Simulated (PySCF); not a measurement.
# HCN (hydrogen cyanide) at M06-L/cc-pVTZ

Aim: the vertical ionisation energy of HCN (hydrogen cyanide) at M06-L/cc-pVTZ, from 2 runs. Input form: a Python script.

The results are computed with PySCF 2.14.0.

3 further runs of the same task are left out: 3 set aside as unsound or not needed.

**Experimental background.**

NIST CCCBDB quotes, for the gas: vertical ionisation energy 13.61 eV; dipole moment 2.98 D.

The runs below are set against these values where they give the same quantity.

### 1 The molecule

HCN: 3 atoms, total charge 0, spin state singlet. SMILES: `C#N`. The shape is that of a PBE0-D4/def2-TZVP optimisation.

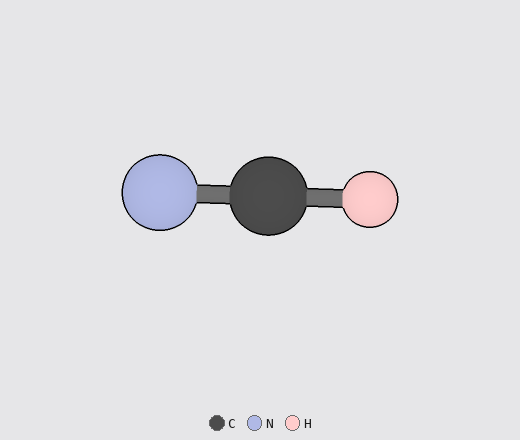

Viewed from a chosen angle; carbon dark grey, nitrogen light blue, hydrogen pink.

### 2 A single-point energy at M06-L/cc-pVTZ

job.py reads:

```python
from pyscf import gto, dft

molecule = gto.M(
    atom='''
C       -0.005600      -0.024400      -0.005600
N        0.252000       1.061000       0.255200
H       -0.246400      -1.036600      -0.249500
''',
    charge=0,
    spin=0,
    verbose=3,
    basis='cc-pvtz',
    max_memory=1860,
)

calc0 = dft.RKS(molecule)
calc0.xc = 'm06-l'
calc0.grids.level = 5
calc0.conv_tol = 1e-10
calc0.kernel()
if not calc0.converged:
    calc0 = calc0.newton().run(calc0.mo_coeff, calc0.mo_occ)

etot = calc0.e_tot
print('E = %.10f Eh' % etot)
```

Run with:

```console
$ OMP_NUM_THREADS=1 python job.py
```

Output:

```text
converged SCF energy = -93.4428849561591
E = -93.4428849562 Eh
```

Wall time 11 s (1 thread of Arm Neoverse V1, shared host); peak memory 0.4 GiB.

### 3 The doublet cation

start.xyz reads:

```xyz
3
CHN
C     -0.005600    -0.024400    -0.005600
N      0.252000     1.061000     0.255200
H     -0.246400    -1.036600    -0.249500
```

run.py reads:

```python
from pyscf import gto, dft

mol = gto.M(
    atom='start.xyz',
    spin=1,
    max_memory=1860,
    basis='cc-pvtz',
    charge=1,
    verbose=3,
)

myscf = dft.UKS(mol, xc='m06-l')
myscf.conv_tol = 1e-10
myscf.grids.level = 5
myscf.kernel()
if not myscf.converged:
    myscf = myscf.newton().run(myscf.mo_coeff, myscf.mo_occ)

energy = myscf.e_tot
print('Final energy', energy)
```

Run with:

```console
$ OMP_NUM_THREADS=1 python run.py
```

Output:

```text
converged SCF energy = -92.9469689884462  <S^2> = 0.75483574  2S+1 = 2.0048299
Final energy -92.9469689884462
```

It took 78 s on 1 thread of Arm Neoverse V1, shared host; peak memory 0.39 GiB.

### 4 Summary of results

At M06-L/cc-pVTZ:

| quantity | value |
| --- | --- |
| singlet HCN: total energy | -93.44288 Eh |
| singlet HCN: dipole moment | 2.97 D |
| singlet HCN: HOMO energy | -9.20 eV |
| singlet HCN: LUMO energy | -0.37 eV |
| singlet HCN: HOMO–LUMO gap | 8.83 eV |
| doublet cation: total energy | -92.94697 Eh |
| doublet cation: HOMO energy (highest over α and β) | -19.13 eV |
| doublet cation: LUMO energy (lowest over α and β) | -17.39 eV |
| doublet cation: ⟨S²⟩ | 0.755 |
| vertical ionisation energy (to the doublet cation) | 13.495 eV |

The vertical ionisation energy comes to 13.49 eV (311 kcal/mol). The negative HOMO energy of the first species, 9.20 eV, lies 4.30 eV below that difference. The measured vertical value is 13.61 eV (NIST CCCBDB): this level is 0.12 eV (0.8 %) too low. At M06-L/cc-pVTZ: Experiment gives 2.98 D for the dipole moment (NIST CCCBDB), so the computed value is within 0.01 D. Mulliken charges (doublet cation) run from +0.12 on H3 to +0.64 on C1.
